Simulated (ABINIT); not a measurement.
**CaH2O2 (C2): changed settings of a GW run in ABINIT**

A base run on CaH2O2 (C2), then changed inputs.

Main program and level: ABINIT 10.8.3; PBEsol and many-body steps on it, plane waves.

## 1. The starting structure

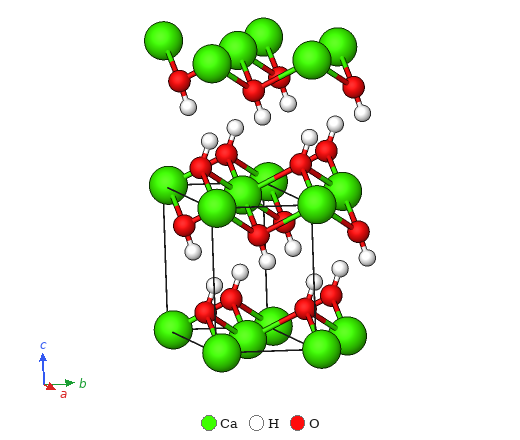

The starting structure, seen slightly off an axis (calcium green, hydrogen white, oxygen red). 1×2×2 cells are drawn. This picture shows the conventional cell, with its axes. Some periodic images of atoms are drawn too.

The cell and positions are those that the Materials Project relaxed with its own functionals (PBE, PBE+U or r2SCAN), kept fixed.

## 2. Screening, 4×4×2 mesh, 30 bands, screening to 87.1 eV

This step: ABINIT 10.8.3; RPA screening on PBEsol, plane waves, norm-conserving pseudopotentials.

The RPA dielectric matrix is built and inverted for each q.

The input, run.abi:

```
acell 3*1.0 Angstrom
rprim 
  3.158491000000 -1.795717000000 -0.000000000000
  3.158491000000 1.795717000000 -0.000000000000
  -0.632559000000 -0.000000000000 4.971124000000
ntypat 3
znucl 20 1 8
natom 5
typat 1 2 2 3 3
xred 
  0.945035000000 0.054965000000 0.000000000000
  0.146910000000 0.430865000000 0.583473000000
  0.569135000000 0.853090000000 0.416527000000
  0.254064000000 0.361237000000 0.769702000000
  0.638763000000 0.745936000000 0.230298000000
pp_dirpath "pseudos"
pseudos "Ca.upf, H.upf, O.upf"
ecut 36
ngkpt 4 4 2
nshiftk 1
shiftk 0 0 0
kptopt 1
chksymbreak 0
istwfk *1
occopt 1
irdwfk 1
optdriver 3
nband 30
ecuteps 3.2
inclvkb 2
awtr 1
symchi 1
indata_prefix "in"
outdata_prefix "out"
tmpdata_prefix "tmp"
```

Launch:

```
OMP_NUM_THREADS=1 mpirun -n 4 abinit run.abi > log
```

What it wrote:

```text
.Version 10.8.3 of ABINIT. v10.8.2 released Aug 2026.

 Symmetries : space group C2 (#  5); Bravais mC (1-face-center monocl.)
[... echo of the input left out ...]
== DATASET  1 ==================================================================
-   mpi_nproc: 4, omp_nthreads: 1 (-1 if OMP is not activated)

--- !DatasetInfo
iteration_state: {dtset: 1, }
dimensions: {natom: 5, nkpt: 14, mband: 30, nsppol: 1, nspinor: 1, nspden: 1, mpw: 3966, }
cutoff_energies: {ecut:  36.0, pawecutdg:  -1.0, }
electrons: {nelect:   2.40000000E+01, charge:   0.00000000E+00, occopt:   1.00000000E+00, tsmear:   1.00000000E-02, }

 SCREENING: Calculation of the susceptibility and dielectric matrices

 Based on a program developped by R.W. Godby, V. Olevano, G. Onida, and L. Reining.
 Incorporated in ABINIT by V. Olevano, G.-M. Rignanese, and M. Torrent.
.Using double precision arithmetic ; gwpc =  8

[... cell and pseudopotentials left out ...]
--------------------------------------------------------------------------------

 ==== K-mesh for the wavefunctions ====
 Number of points in the irreducible wedge :    14
[... list of points left out ...]
 Together with  2 symmetry operations and time-reversal symmetry
 yields    32 points in the full Brillouin Zone.

 ==== Q-mesh for the screening function ====
 Number of points in the irreducible wedge :    14
[... list of points left out ...]
 Together with  2 symmetry operations and time-reversal symmetry
 yields    32 points in the full Brillouin Zone.

 setmesh: FFT mesh size selected  =    24x   24x   36
          total number of points  =        20736

 vcoul_init : cutoff-mode = AUXILIARY_FUNCTION
 q-points for optical limit:   1
     1)      0.000010    0.000020    0.000030

- screening: taking advantage of time-reversal symmetry
- Maximum band index for partially occupied states nbvw = 12
- Remaining bands to be divided among processors   nbcw = 18
- Number of bands treated by each node ~4

 Number of electrons calculated from density =   24.0000; Expected =   24.0000
 average of density, n =  0.063069
 r_s =    1.5585
 omega_plasma =   24.2249 [eV]

 calculating chi0 at frequencies [eV] :
  1    0.000000E+00    0.000000E+00
  2    0.000000E+00    2.422489E+01

--------------------------------------------------------------------------------
  q-point number  1        q = ( 0.000000, 0.000000, 0.000000) [r.l.u.]
--------------------------------------------------------------------------------
[... chi0 elements left out ...]
 For q-point:  0.000010 0.000020 0.000030
  dielectric constant =   2.5215
  dielectric constant without local fields =   2.7333

  Average fulfillment of the sum rule on Im[epsilon] for q-point    1 :     29.68  [%]
[... wings left out ...]
  q-point number  2        q = ( 0.250000, 0.000000, 0.000000) [r.l.u.]
--------------------------------------------------------------------------------
[... chi0 elements left out ...]
  Average fulfillment of the sum rule on Im[epsilon] for q-point    2 :     42.96  [%]

 [... 12 further q-points ...]
```

The job ended after 11 s (4 MPI ranks of Arm Neoverse V1, shared host; peak memory 0.68 GiB; 44 s of CPU time).

Numbers from this step:

```
ε∞ with local fields, on this mesh, along the program's q direction : 2.522
the same without local fields                                       : 2.733
plasma frequency                                                    : 24.22 eV
plane waves in the screening matrix                                 : 103
```

Local fields lower ε∞ by 8 %. On a Γ-centred mesh this coarse the value itself is usually too large, while a short band sum pulls it down.

## 3. Base

The self-energy is evaluated for the states that the input lists, and the levels follow from it, in one-shot runs by the linearised quasiparticle equation.

This step: G0W0 on PBEsol, plane waves, norm-conserving pseudopotentials.

run.abi, as its differences from that of step 2:

```diff
@@ -26,8 +26,17 @@
 irdwfk 1
-optdriver 3
+optdriver 4
 nband 30
+gwcalctyp 0
+ecutsigx 36
+symsigma 1
+nkptgw 2
+kptgw 
+  0.0000000000 0.0000000000 0.5000000000
+  0.0000000000 0.0000000000 0.0000000000
+bdgw 
+  11 14
+  11 14
 ecuteps 3.2
-inclvkb 2
-awtr 1
-symchi 1
+irdscr 1
+ppmodel 1
 indata_prefix "in"
```

What it wrote:

```text
.Version 10.8.3 of ABINIT. v10.8.2 released Aug 2026.

 Symmetries : space group C2 (#  5); Bravais mC (1-face-center monocl.)
[... echo of the input left out ...]
== DATASET  1 ==================================================================
-   mpi_nproc: 4, omp_nthreads: 1 (-1 if OMP is not activated)

--- !DatasetInfo
iteration_state: {dtset: 1, }
dimensions: {natom: 5, nkpt: 14, mband: 30, nsppol: 1, nspinor: 1, nspden: 1, mpw: 3966, }
cutoff_energies: {ecut:  36.0, pawecutdg:  -1.0, }
electrons: {nelect:   2.40000000E+01, charge:   0.00000000E+00, occopt:   1.00000000E+00, tsmear:   1.00000000E-02, }

 SIGMA: Calculation of the GW corrections

 Based on a program developped by R.W. Godby, V. Olevano, G. Onida, and L. Reining.
 Incorporated in ABINIT by V. Olevano, G.-M. Rignanese, and M. Torrent.
.Using double precision arithmetic ; gwpc =  8

[... cell and pseudopotentials left out ...]
--------------------------------------------------------------------------------

 ==== K-mesh for the wavefunctions ====
 Number of points in the irreducible wedge :    14
[... list of points left out ...]
 Together with  2 symmetry operations and time-reversal symmetry
 yields    32 points in the full Brillouin Zone.

 ==== Q-mesh for screening function ====
 Number of points in the irreducible wedge :    14
[... list of points left out ...]
 Together with  2 symmetry operations and time-reversal symmetry
 yields    32 points in the full Brillouin Zone.

 vcoul_init : cutoff-mode = AUXILIARY_FUNCTION
 q-points for optical limit:   1
     1)      0.000010    0.000020    0.000030
 setmesh: FFT mesh size selected  =    40x   40x   54
          total number of points  =        86400

 Number of electrons calculated from density =   24.0000; Expected =   24.0000
 average of density, n =  0.063069
 r_s =    1.5585
 omega_plasma =   24.2249 [eV]

 === KS Band Gaps ===
  >>>> For spin  1
   Minimum direct gap =   4.1243 [eV], located at k-point      :   0.0000  0.0000  0.0000
   Fundamental gap    =   4.0735 [eV], Top of valence bands at :   0.0000  0.0000  0.5000
                                       Bottom of conduction at :   0.0000  0.0000  0.0000
 SIGMA fundamental parameters:
 PLASMON POLE MODEL  1
 number of plane-waves for SigmaX                 3933
 number of plane-waves for SigmaC and W            103
 number of plane-waves for wavefunctions          3933
 number of bands                                    30
 number of independent spin polarizations            1
 number of spinorial components                      1
 number of k-points in IBZ                          14
 number of q-points in IBZ                          14
 number of symmetry operations                       2
 number of k-points in BZ                           32
 number of q-points in BZ                           32
 number of frequencies for dSigma/dE                 9
 frequency step for dSigma/dE [eV]                0.25
 number of omega for Sigma on real axis              0
 max omega for Sigma on real axis  [eV]           0.00
 zcut for avoiding poles [eV]                     0.10

 EPSILON^-1 parameters (SCR file):
 dimension of the eps^-1 matrix on file            103
 dimension of the eps^-1 matrix used               103
 number of plane-waves for wavefunctions          3933
 number of bands                                    30
 number of q-points in IBZ                          14
 number of frequencies                               2
 number of real frequencies                          1
 number of imag frequencies                          1

 matrix elements of self-energy operator (all in [eV])

 Perturbative Calculation

--- !SelfEnergy_ee
iteration_state: {dtset: 1, }
kpoint     : [   0.000,    0.000,    0.500, ]
spin       : 1
KS_gap     :    5.606
QP_gap     :    8.391
Delta_QP_KS:    2.785
data: !SigmaeeData |
     Band     E0 <VxcDFT>   SigX SigC(E0)      Z dSigC/dE  Sig(E)    E-E0       E
       11   0.362 -18.684 -24.608   4.647   0.795  -0.258 -19.700  -1.016  -0.653
       12   0.700 -19.190 -25.166   4.739   0.795  -0.258 -20.174  -0.983  -0.283
       13   6.307 -10.698  -6.128  -2.468   0.857  -0.167  -8.897   1.802   8.108
       14   7.872 -11.984  -5.649  -2.961   0.856  -0.168  -9.095   2.889  10.762

--- !SelfEnergy_ee
iteration_state: {dtset: 1, }
kpoint     : [   0.000,    0.000,    0.000, ]
spin       : 1
KS_gap     :    4.124
QP_gap     :    6.620
Delta_QP_KS:    2.496
data: !SigmaeeData |
     Band     E0 <VxcDFT>   SigX SigC(E0)      Z dSigC/dE  Sig(E)    E-E0       E
       11   0.625 -19.071 -25.025   4.711   0.795  -0.258 -20.060  -0.988  -0.363
       12   0.650 -19.163 -24.990   4.655   0.796  -0.256 -20.096  -0.933  -0.284
       13   4.774  -9.709  -5.399  -2.507   0.866  -0.155  -8.147   1.563   6.336
       14   8.269 -14.143  -7.115  -3.005   0.847  -0.180 -10.735   3.409  11.678

== END DATASET(S) ==============================================================
================================================================================

 -outvars: echo values of variables after computation  --------
           etotal      0.0000000000E+00
            nband          30
             nkpt          14
          spgroup           5
 [... the other variables as echoed above ...]

 Calculation completed.
```

Elapsed: 3.8 s, on 4 MPI ranks; peak memory 0.56 GiB; 15 s of CPU time.

This step gave:

```yaml
g0w0_gap_on_the_points_computed: 6.619 eV
starting_gap_on_the_mesh: 4.073 eV
k_of_the_valence_top: 0, 0, 0.5
k_of_the_conduction_bottom: 0, 0, 0
z_at_the_valence_top: 0.795
z_at_the_conduction_bottom: 0.866
least_direct_g0w0_gap_on_the_computed_points: 6.62 eV
```

The gap on the mesh goes from 4.07 eV to 6.62 eV, a correction of +2.55 eV.

## 4. Broadening of the poles

run.abi, as its differences from that of step 3:

```diff
@@ -41,2 +41,3 @@
 ppmodel 1
+zcut 1.0 eV
 indata_prefix "in"
```

What it wrote:

```text
.Version 10.8.3 of ABINIT. v10.8.2 released Aug 2026.

 Symmetries : space group C2 (#  5); Bravais mC (1-face-center monocl.)
[... echo of the input left out ...]
== DATASET  1 ==================================================================
-   mpi_nproc: 4, omp_nthreads: 1 (-1 if OMP is not activated)

--- !DatasetInfo
iteration_state: {dtset: 1, }
dimensions: {natom: 5, nkpt: 14, mband: 30, nsppol: 1, nspinor: 1, nspden: 1, mpw: 3966, }
cutoff_energies: {ecut:  36.0, pawecutdg:  -1.0, }
electrons: {nelect:   2.40000000E+01, charge:   0.00000000E+00, occopt:   1.00000000E+00, tsmear:   1.00000000E-02, }

 SIGMA: Calculation of the GW corrections

 Based on a program developped by R.W. Godby, V. Olevano, G. Onida, and L. Reining.
 Incorporated in ABINIT by V. Olevano, G.-M. Rignanese, and M. Torrent.
.Using double precision arithmetic ; gwpc =  8

[... cell and pseudopotentials left out ...]
--------------------------------------------------------------------------------

 ==== K-mesh for the wavefunctions ====
 Number of points in the irreducible wedge :    14
[... list of points left out ...]
 Together with  2 symmetry operations and time-reversal symmetry
 yields    32 points in the full Brillouin Zone.

 ==== Q-mesh for screening function ====
 Number of points in the irreducible wedge :    14
[... list of points left out ...]
 Together with  2 symmetry operations and time-reversal symmetry
 yields    32 points in the full Brillouin Zone.

 vcoul_init : cutoff-mode = AUXILIARY_FUNCTION
 q-points for optical limit:   1
     1)      0.000010    0.000020    0.000030
 setmesh: FFT mesh size selected  =    40x   40x   54
          total number of points  =        86400

 Number of electrons calculated from density =   24.0000; Expected =   24.0000
[...]
number of omega for Sigma on real axis              0
 max omega for Sigma on real axis  [eV]           0.00
 zcut for avoiding poles [eV]                     1.00

 EPSILON^-1 parameters (SCR file):
 dimension of the eps^-1 matrix on file            103
 dimension of the eps^-1 matrix used               103
 number of plane-waves for wavefunctions          3933
 number of bands                                    30
 number of q-points in IBZ                          14
 number of frequencies                               2
 number of real frequencies                          1
 number of imag frequencies                          1

 matrix elements of self-energy operator (all in [eV])

 Perturbative Calculation

--- !SelfEnergy_ee
iteration_state: {dtset: 1, }
kpoint     : [   0.000,    0.000,    0.500, ]
spin       : 1
KS_gap     :    5.606
QP_gap     :    8.392
Delta_QP_KS:    2.785
data: !SigmaeeData |
     Band     E0 <VxcDFT>   SigX SigC(E0)      Z dSigC/dE  Sig(E)    E-E0       E
       11   0.362 -18.684 -24.608   4.647   0.796  -0.257 -19.700  -1.017  -0.654
       12   0.700 -19.190 -25.166   4.739   0.796  -0.257 -20.174  -0.984  -0.283
       13   6.307 -10.698  -6.128  -2.468   0.857  -0.167  -8.897   1.802   8.108
[...]
--- !SelfEnergy_ee
iteration_state: {dtset: 1, }
kpoint     : [   0.000,    0.000,    0.000, ]
spin       : 1
KS_gap     :    4.124
QP_gap     :    6.620
Delta_QP_KS:    2.496
data: !SigmaeeData |
     Band     E0 <VxcDFT>   SigX SigC(E0)      Z dSigC/dE  Sig(E)    E-E0       E
[...]
13   4.774  -9.709  -5.399  -2.507   0.866  -0.155  -8.147   1.563   6.336
       14   8.269 -14.143  -7.115  -3.006   0.849  -0.178 -10.730   3.413  11.682

== END DATASET(S) ==============================================================
================================================================================

 -outvars: echo values of variables after computation  --------
           etotal      0.0000000000E+00
            nband          30
             nkpt          14
          spgroup           5
 [... the other variables as echoed above ...]

 Calculation completed.
```

Elapsed: 3.8 s, on 4 MPI ranks; peak memory 0.56 GiB; 15 s of CPU time.

This step gave:

- G0W0 gap on the points computed: 6.619 eV
- starting gap on the mesh: 4.073 eV
- k of the valence top: 0, 0, 0.5
- k of the conduction bottom: 0, 0, 0
- Z at the valence top: 0.796
- Z at the conduction bottom: 0.866
- least direct G0W0 gap on the computed points: 6.62 eV

Against G0W0 in ABINIT (4×4×2 mesh, 30 bands, screening to 87.1 eV, Godby-Needs plasmon pole), the gap moves by +0.000 eV.

## 5. Exchange cutoff

run.abi, as its differences from that of step 4:

```diff
@@ -29,3 +29,3 @@
 gwcalctyp 0
-ecutsigx 36
+ecutsigx 72
 symsigma 1
@@ -41,3 +41,2 @@
 ppmodel 1
-zcut 1.0 eV
 indata_prefix "in"
```

What it wrote:

```text
.Version 10.8.3 of ABINIT. v10.8.2 released Aug 2026.

 Symmetries : space group C2 (#  5); Bravais mC (1-face-center monocl.)
[... echo of the input left out ...]
== DATASET  1 ==================================================================
-   mpi_nproc: 4, omp_nthreads: 1 (-1 if OMP is not activated)

--- !DatasetInfo
iteration_state: {dtset: 1, }
dimensions: {natom: 5, nkpt: 14, mband: 30, nsppol: 1, nspinor: 1, nspden: 1, mpw: 3966, }
cutoff_energies: {ecut:  36.0, pawecutdg:  -1.0, }
electrons: {nelect:   2.40000000E+01, charge:   0.00000000E+00, occopt:   1.00000000E+00, tsmear:   1.00000000E-02, }

 SIGMA: Calculation of the GW corrections

 Based on a program developped by R.W. Godby, V. Olevano, G. Onida, and L. Reining.
 Incorporated in ABINIT by V. Olevano, G.-M. Rignanese, and M. Torrent.
.Using double precision arithmetic ; gwpc =  8

[... cell and pseudopotentials left out ...]
--------------------------------------------------------------------------------

 ==== K-mesh for the wavefunctions ====
 Number of points in the irreducible wedge :    14
[... list of points left out ...]
 Together with  2 symmetry operations and time-reversal symmetry
 yields    32 points in the full Brillouin Zone.

 ==== Q-mesh for screening function ====
 Number of points in the irreducible wedge :    14
[... list of points left out ...]
 Together with  2 symmetry operations and time-reversal symmetry
 yields    32 points in the full Brillouin Zone.

 vcoul_init : cutoff-mode = AUXILIARY_FUNCTION
 q-points for optical limit:   1
     1)      0.000010    0.000020    0.000030
 setmesh: FFT mesh size selected  =    45x   45x   64
          total number of points  =       129600

 Number of electrons calculated from density =   24.0000; Expected =   24.0000
[...]
number of omega for Sigma on real axis              0
 max omega for Sigma on real axis  [eV]           0.00
 zcut for avoiding poles [eV]                     0.10

 EPSILON^-1 parameters (SCR file):
 dimension of the eps^-1 matrix on file            103
 dimension of the eps^-1 matrix used               103
 number of plane-waves for wavefunctions          3933
 number of bands                                    30
 number of q-points in IBZ                          14
 number of frequencies                               2
 number of real frequencies                          1
 number of imag frequencies                          1

 matrix elements of self-energy operator (all in [eV])

 Perturbative Calculation

--- !SelfEnergy_ee
iteration_state: {dtset: 1, }
kpoint     : [   0.000,    0.000,    0.500, ]
spin       : 1
KS_gap     :    5.606
QP_gap     :    8.393
Delta_QP_KS:    2.787
data: !SigmaeeData |
     Band     E0 <VxcDFT>   SigX SigC(E0)      Z dSigC/dE  Sig(E)    E-E0       E
       11   0.362 -18.684 -24.612   4.647   0.795  -0.258 -19.702  -1.018  -0.656
       12   0.700 -19.190 -25.169   4.739   0.795  -0.258 -20.176  -0.986  -0.286
       13   6.307 -10.698  -6.129  -2.468   0.857  -0.167  -8.898   1.801   8.107
[...]
--- !SelfEnergy_ee
iteration_state: {dtset: 1, }
kpoint     : [   0.000,    0.000,    0.000, ]
spin       : 1
KS_gap     :    4.124
QP_gap     :    6.622
Delta_QP_KS:    2.498
data: !SigmaeeData |
     Band     E0 <VxcDFT>   SigX SigC(E0)      Z dSigC/dE  Sig(E)    E-E0       E
[...]
13   4.774  -9.709  -5.399  -2.507   0.866  -0.155  -8.147   1.562   6.336
       14   8.269 -14.143  -7.116  -3.005   0.847  -0.180 -10.735   3.408  11.677

== END DATASET(S) ==============================================================
================================================================================

 -outvars: echo values of variables after computation  --------
           etotal      0.0000000000E+00
            nband          30
             nkpt          14
          spgroup           5
 [... the other variables as echoed above ...]

 Calculation completed.
```

Run time: 4.7 s. Hardware: 4 MPI ranks; peak memory 0.75 GiB.

Numbers from this step:

```
G0W0 gap on the points computed              : 6.622 eV
starting gap on the mesh                     : 4.073 eV
k of the valence top                         : 0, 0, 0.5
k of the conduction bottom                   : 0, 0, 0
Z at the valence top                         : 0.795
Z at the conduction bottom                   : 0.866
least direct G0W0 gap on the computed points : 6.622 eV
```

(Continued in part 2 of 2.)

[Paths, hosts, dates, memory and timing lines, banners, echoed tables and standing remarks are left out of the program output.]

[Logs are printed without paths, hosts, clocks, repeated set-up lines and the standing remarks that a program may print on its own settings, such as how far it seeks lower states.]

[Runs of the session that timed out or met a known fault of the program may be left out.]

[Hosts, paths, dates, database ids (printed as entryN), source tags and the programs' standing remarks are cut or masked in the printed files.]

[G0W0 gaps are taken among the corrected bands and points alone; a level outside them can change the order at an edge.]

[Where the unnamed code stands beside ABINIT at settings called matched, ABINIT's density can come from a denser mesh and the files from another edition; pairs whose starting gaps differed by over 0.03 eV were left out, so agreement reads better than it is.]
